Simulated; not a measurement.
**MgSe: optics runs under varied settings**

Which of these optics inputs for MgSe end well? Each is run as it stands.

The COD entry's cell or inner coordinates are ideal or old and differ from later refinements, so a difference from it is no clean test against experiment.

Program: an electronic-structure code. Level of theory: plane waves, PAW; the settings change from run to run, as each input shows. These are calculated values, not measurements.

### 1 Starting point

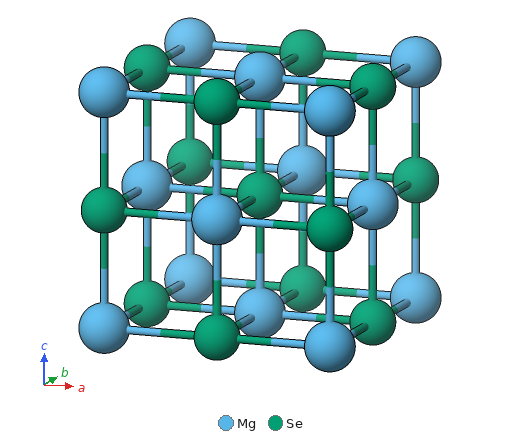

The starting structure, seen slightly off an axis (magnesium blue, selenium teal). Atoms on the faces are drawn again on the opposite ones. The cell drawn here is the conventional one.

Structure file:

```xyz
2
Lattice="0.0000 2.7363 2.7363 2.7363 0.0000 2.7363 2.7363 2.7363 0.0000" Properties=species:S:1:pos:R:3 pbc="T T T"
Mg    0.0000    0.0000    0.0000
Se    2.7363    2.7363    2.7363
```

The cell was relaxed beforehand with r2SCAN; those runs aren't shown.

For scale, an earlier run with the standard settings (PBE, 6×6×6, gaussian width 0.1 eV, scissors 0 eV) gave ε∞ 7.13; tallest peak of ε₂: 22.0 at 5.30 eV.

### 2 Try 1

Input file input.yaml:

```yaml
crystal:
  lattice:
    - [0.0, 2.7362756103, 2.7362756103]
    - [2.7362756103, 0.0, 2.7362756103]
    - [2.7362756103, 2.7362756103, 0.0]
  atoms:
    - { symbol: Mg, position: [0.0, 0.0, 0.0] }
    - { symbol: Se, position: [0.5, 0.5, 0.5] }
kpoints:
  mp_grid: { grid: [8, 8, 8] }
hamiltonian:
  xc: lda
scf:
  occupations: { method: fixed }
output:
  optics:
    e_range: [0.5, 15]
    de: 0.1
    sigma: 5
    scissors: 0.6
    scheme: gaussian
    bands: auto
```

Started as:

```bash
$ dft run input.yaml --threads 4 --pin off --max-ram 3686MiB --backend cpu --events-out ev --progress --plain --runs-dir out
```

Log:

```text
Warning: RAYON_NUM_THREADS=4 ignored (pool sized by the plan → 4); use --threads N
Engine: dft, aarch64-unknown-linux-gnu
Pseudopotentials: kind: paw
Pseudopotential: Mg, paw, valence charge 10, recommended cutoff 420 eV (normal), Mg.paw
Pseudopotential: Se, paw, valence charge 16, recommended cutoff 420 eV (normal), Se.paw
Functional definition: SPW92
  exchange = slater_x
  correlation = pw_c
Crystal: 2 atoms, lattice volume = 40.974 Å³
Basis set: ecut = 420 eV, 821 PW (Γ)
Bands: 17, of which v1, the nominal top of the filled ones, is band 13 counted from 1 (12 counted from 0)
Symmetry: 48 space group operations
Space group: Fm-3m (ITA 225), of the structure as read, at distance tolerance 3.4e-5 Å
k-points: 29 of 512
Non-local potential: Mg, projectors of the file, l = 0: 3, l = 1: 2, l = 2: 1
Non-local potential: Se, projectors of the file, l = 0: 2, l = 1: 2, l = 2: 3, l = 3: 1
PAW form: soft (Blöchl's): semilocal exchange-correlation on the pseudo side does not see the compensation charge
PAW frozen core: Mg, regenerated for the run's functional, and the local potential with it (the file was generated under x = pbe(κ = 0.804, μ = 0.2195149727645171), c = pbe(β = 0.06672455060314922))
PAW frozen core: Se, regenerated for the run's functional, and the local potential with it (the file was generated under x = pbe(κ = 0.804, μ = 0.2195149727645171), c = pbe(β = 0.06672455060314922))
PAW one-centre angular grid: Mg, 110 points (default); XC on 64 Gauss nodes
PAW one-centre angular grid: Se, 590 points (default); XC on 64 Gauss nodes
Initial density: superposition of atomic densities (neutral atoms: chi_scale 0, normalization atom), corrected by the library's trained network
Initial wavefunctions: pseudopotential atomic-orbital guess
Functional: x = slater, c = lda
SCF iter   1: F=—  HF=-7287.436097 eV  |F-HF|=—  |Δ(HF+E_count)|=         —  Δρ=5.87e-3  dr2=5.27e-3  ethr=1.77e-3  ⟨swp⟩=4.9  Hψ=2087  notcnv=0  defer=47
preconditioner: auto → none  [insulator: Δε(μ)=1.637 eV  Ē_g=11.126 eV  n_scr=14 (ndim 8)  ℏωp=16.4 eV  f_vac=0.000  ε∞_Penn≈3.2]
SCF iter   2: F=—  HF=-7287.431414 eV  |F-HF|=—  |Δ(HF+E_count)|=   4.68e-3  Δρ=2.27e-3  dr2=1.09e-3  ethr=2.03e-5  ⟨swp⟩=2.0  Hψ=1153  notcnv=0  defer=53
SCF iter   3: F=—  HF=-7287.431019 eV  |F-HF|=—  |Δ(HF+E_count)|=   3.95e-4  Δρ=5.56e-4  dr2=9.11e-5  ethr=4.17e-6  ⟨swp⟩=2.0  Hψ=933  notcnv=0  defer=53
SCF iter   4: F=—  HF=-7287.430981 eV  |F-HF|=—  |Δ(HF+E_count)|=   3.77e-5  Δρ=1.31e-4  dr2=4.47e-6  ethr=3.51e-7  ⟨swp⟩=2.0  Hψ=903  notcnv=0  defer=52
SCF iter   5: F=—  HF=-7287.430982 eV  |F-HF|=—  |Δ(HF+E_count)|=   7.16e-7  Δρ=2.47e-5  dr2=2.46e-7  ethr=1.72e-8  ⟨swp⟩=2.2  Hψ=691  notcnv=0
SCF iter   6: F=—  HF=-7287.430982 eV  |F-HF|=—  |Δ(HF+E_count)|=   3.46e-7  Δρ=4.08e-6  dr2=7.49e-9  ethr=9.45e-10  ⟨swp⟩=2.0  Hψ=566  notcnv=0
SCF iter   7: F=—  HF=-7287.430982 eV  |F-HF|=—  |Δ(HF+E_count)|=   1.02e-9  Δρ=5.36e-7  dr2=1.65e-10  ethr=2.88e-11  ⟨swp⟩=2.1  Hψ=630  notcnv=0
SCF iter   8: F=-7287.430982 eV  HF=-7287.430982 eV  |F-HF|=0.00e0  |Δ(HF+E_count)|=  8.91e-11  Δρ=4.93e-8  dr2=1.30e-12  ethr=1.00e-12  ⟨swp⟩=3.7  Hψ=1610  notcnv=0
SCF 1 converged in 8 iterations: F = -7287.430982 eV  dr2 = 1.30e-12
NSCF: frozen V_eff on 29 k-points
Optics k sum: 0 of 29 k-points
[...]
output.optics: what the bands over the 77 summed would add to eps1, eps2 and the energy-loss function is held between a lower and an upper bound (3 Lanczos steps). eps1, eps2 and their loss function (loss_summed_bands) are given on every row as the summed bands alone make them. Along an axis, on a row where the two bounds hold the loss function to about 1 % of the greater of itself and 0.5 % of |1/eps|, its cell (loss_completed) is given, with the completed eps1 and eps2 that it is formed of (a cell that is left empty reads nan in the table and null in the record). The two bounds hold it so along every axis on all 146 rows up to 15.000 eV. The run works to bound the rows up to 38.454 eV and no higher ones: a peak of the loss function over that energy may be left empty with no warning. To have the run work for it, set output.optics.bands.spectra_wanted_up_to to a higher energy. perfect_screening_sum, loss_f_sum_n_eff and, beside carriers, perfect_screening_limit are those of loss_summed_bands: over the bounded function the two sums would run over rows that are not all bounded, and lack what the bands left out lay past the top of the energy grid. Bounded is said of the bands left out alone, which are those that the basis at basis.ecutwfc holds: it says nothing of that cutoff, of the k-point mesh, of what the sum inside its cells errs by (eps2_relative_error), of the factors of all_electron_strengths, nor of how far the SCF is converged. The bands left out are taken at the k-points, and what their mean over the points' cells stands off that by is in neither bound: the run's estimate of it, which the test of a row counts in, is 0.00 % of |eps| at the most among the values given; where the mean stood off by over 0.5 % the points' spread read 0.1 to 3 times that
SCF converged after 8 iterations
Free energy (F): -7287.430982 eV
Harris-Foulkes:  -7287.430982 eV  (|F-HF|=0.00e0)
Internal energy: -7287.430982 eV  (E = F + TS)
E sigma→0 (E₀):  -7287.430982 eV
Fermi energy:    7.354489 eV
--- Per-component energies (eV) ---
  E_band       = -711.339606
  E_kinetic    = 197.546974
  E_local      = -3848.435874  (includes V_loc(G=0)·N_el)
  E_nonlocal   = -494.043126
  E_hartree    = 1693.159994
  E_xc         = -133.840874
  E_vxc        = -137.826095  (∫ρ·V_xc dr)
  E_paw        = -2098.031191  (= ΣΔE_a)
  E_vpaw       = 185.099188  (= ΣTr[D̂ρ^β])
  E_aug_tail   = -0.000609  (compensation charges beyond the density's cutoff)
  E_ewald      = -2606.154117
  E_core_change = 2.367842  (= ΣΔE_core)
  E_smearing   = -0.000000  (= −TS)
  E_closure    = 0.000000  (closes the sum)
  Σ components = -7287.430982   (vs F -7287.430982, Δ=0.00e0)
--- Band table (eV; the first three rows and the last of 29) ---
  k-point 0: bands = ["-67.2763", "-39.0264", "-39.0264", "-39.0201", "-39.0201", "-39.0201", "-34.7012", "-34.7012", "-34.7012", "-5.5763", "7.3545", "7.3545", "7.3545", "9.6545", "14.7405", "14.7405", "14.7405"]
  k-point 1: bands = ["-67.2762", "-39.0264", "-39.0264", "-39.0201", "-39.0200", "-39.0200", "-34.7017", "-34.7012", "-34.7012", "-5.4463", "6.1098", "7.2565", "7.2565", "10.6596", "14.3998", "14.9523", "14.9523"]
  k-point 2: bands = ["-67.2762", "-39.0264", "-39.0264", "-39.0200", "-39.0199", "-39.0199", "-34.7029", "-34.7012", "-34.7012", "-5.0988", "4.3330", "7.0443", "7.0443", "11.2904", "14.3388", "14.3388", "14.9505"]
  k-point 28: bands = ["-67.2761", "-39.0264", "-39.0263", "-39.0198", "-39.0198", "-39.0194", "-34.7033", "-34.7033", "-34.7023", "-4.1475", "4.0787", "4.0787", "4.8069", "11.7383", "14.1651", "14.8532", "14.8532"]
```

Run time: 4.8 s. Hardware: 4 threads of Arm Neoverse V2, shared host; peak memory 0.49 GiB.

optics.tsv begins:

```
# eps_inf(xx yy zz) = 7.737482 7.737482 7.737482
# eps_inf_bands = all
# eps_inf_summed_bands(xx yy zz) = 7.722857 7.722857 7.722857
# eps_inf_completed(xx yy zz) = 7.737482 7.737482 7.737482
# eps2_relative_error = 0.0012
# eps_inf_relative_error = 0.0037
# f_sum_n_eff(xx yy zz) = 14.242113 14.242113 14.242113 of n_electrons = 26.000000
# n_bands = 77
# n_bands_set_by = photon_energy
# valid_up_to_ev = 52.177803
# least_direct_gap_ev = 2.300042e0 at k(fractional) = 0.000000 0.000000 0.000000, k_point = 0, channel = 0, bands = 12 13 (counted from 0)
```

The dielectric function from optics.tsv (isotropic), one row in 4:

```
E (eV)  ε₂ xx  ε₁ xx
  0.50   0.59   7.70
  0.90   1.05   7.64
  1.30   1.52   7.54
  1.70   1.98   7.41
  2.10   2.44   7.25
  2.50   2.89   7.04
  2.90   3.32   6.79
  3.30   3.73   6.50
  3.70   4.12   6.16
  4.10   4.48   5.79
  4.50   4.80   5.38
  4.90   5.07   4.93
  5.30   5.30   4.46
  5.70   5.47   3.96
  6.10   5.59   3.46
  6.50   5.65   2.94
  6.90   5.65   2.44
  7.30   5.59   1.94
  7.70   5.47   1.47
  8.10   5.31   1.02
  8.50   5.10   0.61
  8.90   4.86   0.24
  9.30   4.58  -0.09
  9.70   4.28  -0.37
 10.10   3.97  -0.60
 10.50   3.65  -0.79
 10.90   3.33  -0.93
 11.30   3.02  -1.04
 11.70   2.71  -1.10
 12.10   2.42  -1.13
 12.50   2.15  -1.13
 12.90   1.90  -1.11
 13.30   1.67  -1.06
 13.70   1.47  -1.00
 14.10   1.28  -0.93
 14.50   1.12  -0.85
 14.90   0.98  -0.77
```

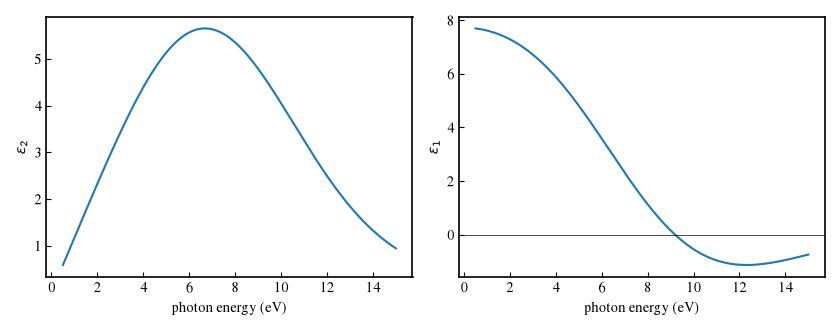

Imaginary (left) and real part (right) of the dielectric function.

Tallest peaks of ε₂: 5.7 at 6.70 eV.

What is wrong: No error, yet the numbers are spoiled by the input. A broadening of 5 eV washes out every line. To mend it, take about 0.1 eV.

### 3 Try 2

Edit input.yaml of step 2 so:

```diff
@@ -9,5 +9,5 @@
 kpoints:
-  mp_grid: { grid: [8, 8, 8] }
+  mp_grid: { grid: [4, 4, 4] }
 hamiltonian:
-  xc: lda
+  xc: pbe
 scf:
@@ -16,7 +16,7 @@
   optics:
-    e_range: [0.5, 15]
-    de: 0.1
-    sigma: 5
-    scissors: 0.6
-    scheme: gaussian
+    e_range: [0, 20]
+    de: 40
+    sigma: 0.25
+    scissors: 2.5
+    scheme: fermi_dirac
     bands: auto
```

Started as:

```bash
$ dft run input.yaml --threads 4 --pin off --max-ram 3686MiB --backend cpu --events-out ev --progress --plain --runs-dir out
```

Log, shortened:

```text
Warning: RAYON_NUM_THREADS=4 ignored (pool sized by the plan → 4); use --threads N
[...]
[... 3 set-up lines as earlier in the session ...]
Functional definition: PBE
[...]
Crystal: 2 atoms, lattice volume = 40.974 Å³
Basis set: ecut = 420 eV, 821 PW (Γ)
Bands: 17, of which v1, the nominal top of the filled ones, is band 13 counted from 1 (12 counted from 0)
[... 2 set-up lines as earlier in the session ...]
k-points: 8 of 64
[...]
SCF iter   1: F=—  HF=-7395.292238 eV  |F-HF|=—  |Δ(HF+E_count)|=         —  Δρ=1.11e-3  dr2=8.40e-4  ethr=1.77e-3  ⟨swp⟩=4.9  Hψ=572  notcnv=0  defer=10
[...]
SCF iter   9: F=-7395.291562 eV  HF=-7395.291562 eV  |F-HF|=5.46e-12  |Δ(HF+E_count)|=  6.55e-11  Δρ=7.76e-8  dr2=4.16e-12  ethr=1.00e-12  ⟨swp⟩=3.6  Hψ=543  notcnv=0
[...]
NSCF: frozen V_eff on 8 k-points
[...]
NSCF: frozen V_eff on 1 k-points
[...]
SCF converged after 9 iterations
Free energy (F): -7395.291562 eV
[...]
E sigma→0 (E₀):  -7395.291562 eV
Fermi energy:    7.646628 eV
[...]
--- Band table (eV; the first three rows and the last of 8) ---
  k-point 0: bands = ["-67.7876", "-38.4992", "-38.4992", "-38.4933", "-38.4933", "-38.4933", "-34.5400", "-34.5400", "-34.5400", "-5.2310", "7.6466", "7.6466", "7.6466", "10.1608", "15.0514", "15.0514", "15.0514"]
[...]
```

Run time: 2.4 s. Hardware: 4 threads of Arm Neoverse V2, shared host; peak memory 0.52 GiB.

From the head of optics.tsv:

```
# eps_inf(xx yy zz) = 5.321050 5.321050 5.321050
# eps_inf_bands = all
# eps_inf_summed_bands(xx yy zz) = 5.301887 5.301887 5.301887
# eps_inf_completed(xx yy zz) = 5.321050 5.321050 5.321050
# eps2_relative_error = 0.0048
# eps_inf_relative_error = 0.0037
# f_sum_n_eff(xx yy zz) = 12.893239 12.893239 12.893239 of n_electrons = 26.000000
# n_bands = 60
# n_bands_set_by = photon_energy
# valid_up_to_ev = 49.374376
# least_direct_gap_ev = 2.514133e0 at k(fractional) = 0.000000 0.000000 0.000000, k_point = 0, channel = 0, bands = 12 13 (counted from 0)
```

The dielectric function from optics.tsv (isotropic):

```
E (eV)  ε₂ xx  ε₁ xx
  0.00   0.00   5.30
```

What is wrong: The run ends without an error, but its result can't be used. The energy step is wider than the whole range. To mend it, take a step of about 0.05 eV.

### 4 Try 3

Edit input.yaml of step 3 so:

```diff
@@ -11,3 +11,3 @@
 hamiltonian:
-  xc: pbe
+  xc: pbesol
 scf:
@@ -16,7 +16,7 @@
   optics:
-    e_range: [0, 20]
-    de: 40
-    sigma: 0.25
+    e_range: [2, 10]
+    de: 0.05
+    sigma: 0.4
     scissors: 2.5
-    scheme: fermi_dirac
+    scheme: gaussian
     bands: auto
```

Started as:

```bash
$ dft run input.yaml --threads 4 --pin off --max-ram 3686MiB --backend cpu --events-out ev --progress --plain --runs-dir out
```

Log:

```text
Warning: RAYON_NUM_THREADS=4 ignored (pool sized by the plan → 4); use --threads N
[... 4 set-up lines as earlier in the session ...]
Functional definition: PBEsol
  exchange = pbesol_x
  correlation = pbesol_c
Crystal: 2 atoms, lattice volume = 40.974 Å³
Basis set: ecut = 420 eV, 821 PW (Γ)
Bands: 17, of which v1, the nominal top of the filled ones, is band 13 counted from 1 (12 counted from 0)
[... 2 set-up lines as earlier in the session ...]
k-points: 8 of 64
[... 9 set-up lines as earlier in the session ...]
Functional: x = pbesol(κ = 0.804, μ = 0.12345679012345678), c = pbesol(β = 0.046)
SCF iter   1: F=—  HF=-7338.711308 eV  |F-HF|=—  |Δ(HF+E_count)|=         —  Δρ=1.64e-3  dr2=5.29e-4  ethr=1.77e-3  ⟨swp⟩=4.9  Hψ=573  notcnv=0  defer=10
preconditioner: auto → none  [insulator: Δε(μ)=1.718 eV  Ē_g=11.091 eV  n_scr=14 (ndim 8)  ℏωp=16.4 eV  f_vac=0.000  ε∞_Penn≈3.2]
SCF iter   2: F=—  HF=-7338.710132 eV  |F-HF|=—  |Δ(HF+E_count)|=   1.18e-3  Δρ=7.06e-4  dr2=1.68e-4  ethr=2.04e-6  ⟨swp⟩=2.0  Hψ=324  notcnv=0  defer=12
SCF iter   3: F=—  HF=-7338.710117 eV  |F-HF|=—  |Δ(HF+E_count)|=   1.47e-5  Δρ=2.90e-4  dr2=3.14e-5  ethr=6.46e-7  ⟨swp⟩=2.0  Hψ=260  notcnv=0  defer=12
SCF iter   4: F=—  HF=-7338.710104 eV  |F-HF|=—  |Δ(HF+E_count)|=   1.29e-5  Δρ=1.01e-4  dr2=1.73e-6  ethr=1.21e-7  ⟨swp⟩=2.0  Hψ=222  notcnv=0  defer=1
SCF iter   5: F=—  HF=-7338.710101 eV  |F-HF|=—  |Δ(HF+E_count)|=   2.70e-6  Δρ=1.51e-5  dr2=6.41e-8  ethr=6.66e-9  ⟨swp⟩=1.4  Hψ=139  notcnv=0
SCF iter   6: F=—  HF=-7338.710101 eV  |F-HF|=—  |Δ(HF+E_count)|=   1.78e-8  Δρ=2.32e-6  dr2=3.63e-9  ethr=2.47e-10  ⟨swp⟩=2.0  Hψ=232  notcnv=0
SCF iter   7: F=—  HF=-7338.710101 eV  |F-HF|=—  |Δ(HF+E_count)|=   1.19e-9  Δρ=3.44e-7  dr2=7.18e-11  ethr=1.40e-11  ⟨swp⟩=2.1  Hψ=173  notcnv=0
SCF iter   8: F=-7338.710101 eV  HF=-7338.710101 eV  |F-HF|=5.46e-12  |Δ(HF+E_count)|=  2.82e-11  Δρ=7.76e-8  dr2=3.98e-12  ethr=1.00e-12  ⟨swp⟩=4.5  Hψ=488  notcnv=0
SCF 1 converged in 8 iterations: F = -7338.710101 eV  dr2 = 3.98e-12
NSCF: frozen V_eff on 8 k-points
Optics k sum: 0 of 8 k-points
[...]
NSCF: frozen V_eff on 1 k-points
output.optics: what the bands over the 59 summed would add to eps1, eps2 and the energy-loss function is held between a lower and an upper bound (4 Lanczos steps). eps1, eps2 and their loss function (loss_summed_bands) are given on every row as the summed bands alone make them. Along an axis, on a row where the two bounds hold the loss function to about 1 % of the greater of itself and 0.5 % of |1/eps|, its cell (loss_completed) is given, with the completed eps1 and eps2 that it is formed of (a cell that is left empty reads nan in the table and null in the record). The two bounds hold it so along every axis on all 161 rows up to 10.000 eV. The run works to bound the rows up to 38.454 eV and no higher ones: a peak of the loss function over that energy may be left empty with no warning. To have the run work for it, set output.optics.bands.spectra_wanted_up_to to a higher energy. perfect_screening_sum, loss_f_sum_n_eff and, beside carriers, perfect_screening_limit are those of loss_summed_bands: over the bounded function the two sums would run over rows that are not all bounded, and lack what the bands left out lay past the top of the energy grid. Bounded is said of the bands left out alone, which are those that the basis at basis.ecutwfc holds: it says nothing of that cutoff, of the k-point mesh, of what the sum inside its cells errs by (eps2_relative_error), of the factors of all_electron_strengths, nor of how far the SCF is converged. The bands left out are taken at the k-points, and what their mean over the points' cells stands off that by is in neither bound: the run's estimate of it, which the test of a row counts in, is 0.00 % of |eps| at the most among the values given; where the mean stood off by over 0.5 % the points' spread read 0.1 to 3 times that
SCF converged after 8 iterations
Free energy (F): -7338.710101 eV
Harris-Foulkes:  -7338.710101 eV  (|F-HF|=5.46e-12)
Internal energy: -7338.710101 eV  (E = F + TS)
E sigma→0 (E₀):  -7338.710101 eV
Fermi energy:    7.558855 eV
--- Per-component energies (eV) ---
  E_band       = -704.544427
  E_kinetic    = 196.981534
  E_local      = -3843.050139  (includes V_loc(G=0)·N_el)
  E_nonlocal   = -497.845101
  E_hartree    = 1692.582010
  E_xc         = -133.481752
  E_vxc        = -137.255945  (∫ρ·V_xc dr)
  E_paw        = -2148.809245  (= ΣΔE_a)
  E_vpaw       = 191.461893  (= ΣTr[D̂ρ^β])
  E_aug_tail   = -0.000603  (compensation charges beyond the density's cutoff)
  E_ewald      = -2606.154117
  E_core_change = 1.067313  (= ΣΔE_core)
  E_smearing   = -0.000000  (= −TS)
  E_closure    = 0.000000  (closes the sum)
  Σ components = -7338.710101   (vs F -7338.710101, Δ=0.00e0)
--- Band table (eV; the first three rows and the last of 8) ---
  k-point 0: bands = ["-67.4716", "-38.6512", "-38.6512", "-38.6451", "-38.6451", "-38.6451", "-34.4114", "-34.4114", "-34.4114", "-5.3466", "7.5589", "7.5589", "7.5589", "9.9621", "14.8907", "14.8907", "14.8907"]
  k-point 1: bands = ["-67.4715", "-38.6513", "-38.6513", "-38.6450", "-38.6449", "-38.6449", "-34.4131", "-34.4115", "-34.4115", "-4.8624", "4.5351", "7.2428", "7.2428", "11.5235", "14.5463", "14.5463", "15.1844"]
  k-point 2: bands = ["-67.4715", "-38.6514", "-38.6514", "-38.6449", "-38.6447", "-38.6447", "-34.4148", "-34.4115", "-34.4115", "-4.2381", "2.6208", "6.9826", "6.9826", "11.2345", "13.5738", "13.5738", "16.0359"]
  k-point 7: bands = ["-67.4714", "-38.6513", "-38.6512", "-38.6448", "-38.6448", "-38.6444", "-34.4136", "-34.4136", "-34.4125", "-3.8908", "4.2481", "4.2481", "5.0092", "12.0226", "14.4162", "15.0072", "15.0072"]
```

Wall time 2.1 s (4 threads of Arm Neoverse V2, shared host); peak memory 0.47 GiB.

From the head of optics.tsv:

```
# eps_inf(xx yy zz) = 5.422859 5.422859 5.422859
# eps_inf_bands = all
# eps_inf_summed_bands(xx yy zz) = 5.403162 5.403162 5.403162
# eps_inf_completed(xx yy zz) = 5.422859 5.422859 5.422859
# eps2_relative_error = 0.0039
# eps_inf_relative_error = 0.0037
# f_sum_n_eff(xx yy zz) = 12.753142 12.753142 12.753142 of n_electrons = 26.000000
# n_bands = 59
# n_bands_set_by = photon_energy
# valid_up_to_ev = 50.229514
# least_direct_gap_ev = 2.403254e0 at k(fractional) = 0.000000 0.000000 0.000000, k_point = 0, channel = 0, bands = 12 13 (counted from 0)
```

The dielectric function from optics.tsv (isotropic), one row in 8:

```tsv
E (eV)	ε₂ xx	ε₁ xx
4.40	0.01	7.53
4.80	0.18	8.36
5.20	0.62	9.27
5.60	1.11	10.45
6.00	2.32	12.33
6.40	5.23	14.30
6.80	10.44	14.51
7.20	15.41	10.90
7.60	17.65	4.20
8.00	13.36	-1.60
8.40	9.30	-0.60
8.80	9.81	0.55
9.20	10.80	-1.18
9.60	9.70	-3.53
10.00	7.74	-4.73
```

Tallest peaks of ε₂: 17.7 at 7.55 eV, 10.8 at 9.20 eV.

(Continued in part 2 of 2.)
